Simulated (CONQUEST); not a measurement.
## Converge calculation, with input and output: GaP

GaP (4 atoms in the cell), computed with Kohn-Sham DFT of a periodic cell, LDA, PseudoDojo NC LDA, no spin polarisation (CONQUEST 1.3).

The structure derives from an entry of the Crystallography Open Database. It belongs to a series of runs on one base structure; here: grid_cutoff = 130.

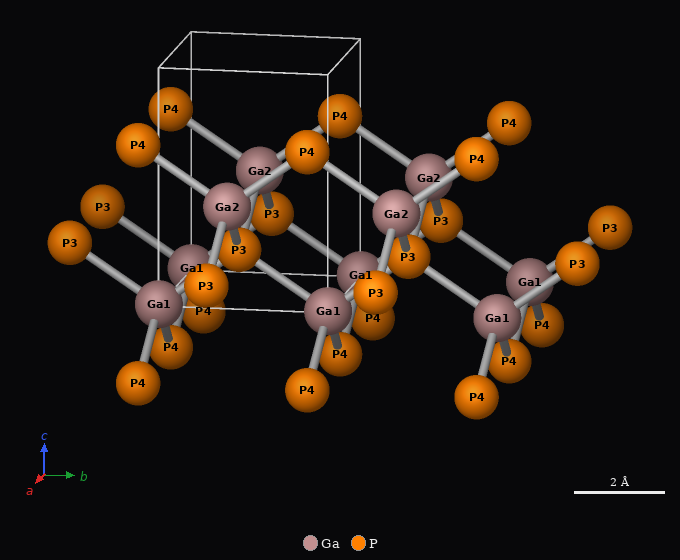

The structure (ball-and-stick view of the cell of the calculation, repeated 2 × 2 × 1, seen slightly off an axis; bonded neighbours outside the cell are drawn too; atoms are numbered from 1 in the order of the input).

## Input
```
IO.Title GaP
IO.Coordinates coords.dat
IO.FractionalAtomicCoords T
IO.Iprint 2
IO.Iprint_init 1
General.NumberOfSpecies 2
General.PseudopotentialType hamann
AtomMove.TypeOfRun static
AtomMove.FullStress T
Grid.GridCutoff 130
DM.SolutionMethod diagon
Diag.MPMesh T
Diag.GammaCentred T
Diag.MPMeshX 5
Diag.MPMeshY 5
Diag.MPMeshZ 4
Diag.kT 0.00183747
minE.SCTolerance 1e-6
SC.MaxIters 100
IO.AtomChargeOutput T
%block ChemicalSpeciesLabel
1 69.720 Ga
2 30.970 P
%endblock
```

Run as:
```bash
OMP_NUM_THREADS=1 Conquest
```

## Log
```
Simulation cell dimensions:     7.2832 a0 x     7.2832 a0 x    10.3000 a0

      Atomic coordinates (a0)
         Atom         X         Y         Z  Species
            1    0.1219    0.0408    0.1044        1
            2    3.7635    3.6824    5.2544        1
            3    0.0344    3.4758    2.5827        2
            4    3.6760    7.1174    7.7327        2

         Monkhorst-Pack mesh:   5 x   5 x   4 gamma-centred
        This calculation includes non-local pseudopotentials,
         with a maximum core radius of      7.96143864

    Job title: GaP
    Job to be run: static calculation

    Ground state search:
      Support functions represented with PAO basis
      1:1 PAO to SF mapping
      Non-spin-polarised electrons
      Solving for the K matrix using diagonalisation
      Using Fermi-Dirac smearing

    Integration grid size:     40 x   40 x   60

    Integration grid spacing:  0.182 a0 x 0.182 a0 x 0.172 a0

    Number of species:  2
    --------------------------------------------------------
    |   #  mass (au)  Charge (e)  SF Rad (a0)  NSF  Label  |
    --------------------------------------------------------
    |   1     69.720      13.000        8.194   18  Ga     |
    |   2     30.970       5.000        6.919   13  P      |
    --------------------------------------------------------
          SCF tolerance:                 0.00000100
          SCF iterations:               100

    LibXC version:  6. 2. 2
    Using the LDA functional Slater exchange
    Using the LDA functional Perdew & Wang

           radial cut-off to be used is taken to be max PAO cut-off radius for this species:    7.961439

           greatest ang. mom. for making density from PAOs:  2

           radial cut-off to be used is taken to be max PAO cut-off radius for this species:    6.725484

           greatest ang. mom. for making density from PAOs:  2
    Minimum blocs/proc is     1500. Maximum blocs/proc is     1500
    set_atom_dens: In set_atomic_density, electrons :      36.000000000000
 matrix_size & matrix_size_padH =           62          62

    Screened ion int: energy:    -132.436601867518 Ha

    new_SC_potl: Starting.  Tolerance:  0.10000E-05

    PulayMixSC: Starting Pulay mixing, A_up =  0.500 A_dn =  0.500
    PulayMixSC: Spin non-polarised calculation.
          Harris-Foulkes Energy            :      -166.683302500583522 Ha
          (TS=0 as O(N) or entropic contribution is negligible)
          DFT Total Energy                 :      -166.632031789987479 Ha
          Total number of electrons        :        35.999999999999908
    PulayMixSC: Pulay iteration     1 residual:              0.30572E-02
          Harris-Foulkes Energy            :      -166.658253642721007 Ha
          GroundState Energy (E-(1/2)TS)   :      -166.658253684280055 Ha
          Free Energy (E-TS)               :      -166.658253725839074 Ha
          DFT Total Energy                 :      -166.656376939212379 Ha
          Total number of electrons        :        36.000021817267694
    PulayMixSC: Pulay iteration     2 residual:              0.10953E-02
          Harris-Foulkes Energy            :      -166.656993332010671 Ha
          GroundState Energy (E-(1/2)TS)   :      -166.656993362207942 Ha
          Free Energy (E-TS)               :      -166.656993392405241 Ha
          DFT Total Energy                 :      -166.656773973906041 Ha
          Total number of electrons        :        36.000033693221560
    PulayMixSC: Pulay iteration     3 residual:              0.42655E-03
          Harris-Foulkes Energy            :      -166.656807466178037 Ha
          GroundState Energy (E-(1/2)TS)   :      -166.656807503922039 Ha
          Free Energy (E-TS)               :      -166.656807541666012 Ha
          DFT Total Energy                 :      -166.656804814021200 Ha
          Total number of electrons        :        36.000042450140818
    PulayMixSC: Pulay iteration     4 residual:              0.56486E-04
          Harris-Foulkes Energy            :      -166.656805339306601 Ha
          GroundState Energy (E-(1/2)TS)   :      -166.656805377140074 Ha
          Free Energy (E-TS)               :      -166.656805414973547 Ha
          DFT Total Energy                 :      -166.656805262584328 Ha
          Total number of electrons        :        36.000044042063152
    PulayMixSC: Pulay iteration     5 residual:              0.58031E-05
          Harris-Foulkes Energy            :      -166.656805277281592 Ha
          GroundState Energy (E-(1/2)TS)   :      -166.656805314994244 Ha
          Free Energy (E-TS)               :      -166.656805352706868 Ha
          DFT Total Energy                 :      -166.656805276002785 Ha
          Total number of electrons        :        36.000044273369888
    PulayMixSC: Pulay iteration     6 residual:              0.71578E-06
    PulayMixSC: Reached SCF tolerance of  0.71578E-06 after      6 iterations
      | Number of electrons      =        36.000044
      |* band energy as 2Tr[K.H] =       -21.201684178046271 Ha
      |  screened ion-ion energy =      -132.436601867518362 Ha
      |  Ha correction           =         0.924945976632035 Ha
      |  XC correction           =       -13.943467160397768 Ha
      | GS Energy as E-(1/2)TS   =      -166.656805314994244 Ha
      | Free Energy as E-TS      =      -166.656805352706868 Ha
      |* Harris-Foulkes energy   =      -166.656805277281592 Ha
      |* DFT total energy        =      -166.656805276002785 Ha
      |  estimated accuracy      =        -0.000000001278806 Ha

    force: Forces on atoms (Ha/a0)
    force:  Atom   X              Y              Z
    force:     1  -0.0075338707  -0.0250213989  -0.0131965057
    force:     2  -0.0075338707  -0.0250213989  -0.0131965057
    force:     3   0.0075301969   0.0251600254   0.0132293984
    force:     4   0.0075301969   0.0251600254   0.0132293984

    force: Maximum force :        0.02516003(Ha/a0) on atom         4 in y direction
    force: Force Residual:        0.02934046 Ha/a0
    force: Total stress:          3.27691465     0.23416151     1.15796335 GPa
                             0.23416151    -0.63461172    -3.81203417
                             1.15796335    -3.81203417     1.47817454
    force: Average pressure:     -1.37349249 GPa

    force: Finished force
    get_E_and_F: Change in energy during last step of electronic optimisation:  0.62025E-07

    BIBLIOGRAPHY: Please consider citing the following references in the conquest.bib file

    CONQUEST:         Bowler2002pt, Miyazaki2004, Nakata2020
    Basis:            Bowler2019
    DM:               Bowler:2006xr
    Pseudopotentials: Hamann2013, Bowler2019
    XC references from LibXC:
      P. A. M. Dirac.,  Math. Proc. Cambridge Philos. Soc. 26, 376 (1930)
```

## File coords.dat
```
    7.2831660767     0.0000000000     0.0000000000
    0.0000000000     7.2831660767     0.0000000000
    0.0000000000     0.0000000000    10.2999522423
4
  0.0167370000   0.0056060000   0.0101340000 1 T T T
  0.5167370000   0.5056060000   0.5101340000 1 T T T
  0.0047200000   0.4772440000   0.2507500000 2 T T T
  0.5047200000   0.9772440000   0.7507500000 2 T T T
```

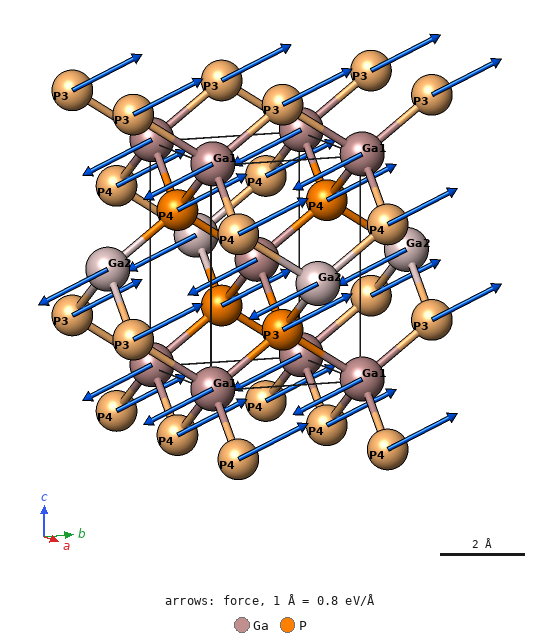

Forces on the atoms as blue arrows (ball-and-stick view of the cell of the calculation, seen slightly off an axis; neighbours outside the cell are drawn fainter; atoms are numbered from 1 in the order of the input). The largest act on P3, P4 (1.51 eV/Å); Ga1, Ga2 (1.51 eV/Å). The geometry is not a stationary point of this energy.

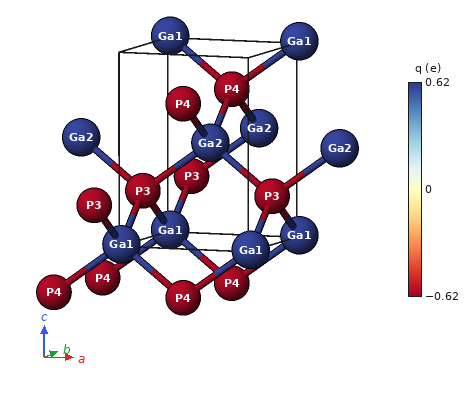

Mulliken charges, as the colour of each atom (ball-and-stick view of the cell of the calculation, seen slightly off an axis; bonded neighbours outside the cell are drawn too; atoms are numbered from 1 in the order of the input). By element: Ga +0.59 and P −0.59 e.

## Key numbers

- outcome: converged
- space group (tolerance 0.01 Å): Cm (8)
- electrons treated: 36
- free energy: −4534.9627 eV
- Fermi energy of the self-consistent step: −4.649 eV
- gap on the k-point mesh: 0.97 eV
- pressure: −1.37 GPa
- largest force (length of the vector): 1.512 eV/Å
- hardware: 1 thread of Intel Xeon (Sapphire Rapids), 16 GiB of memory available, shared host
- wall time: 41 s
- peak memory: 0.83 GiB
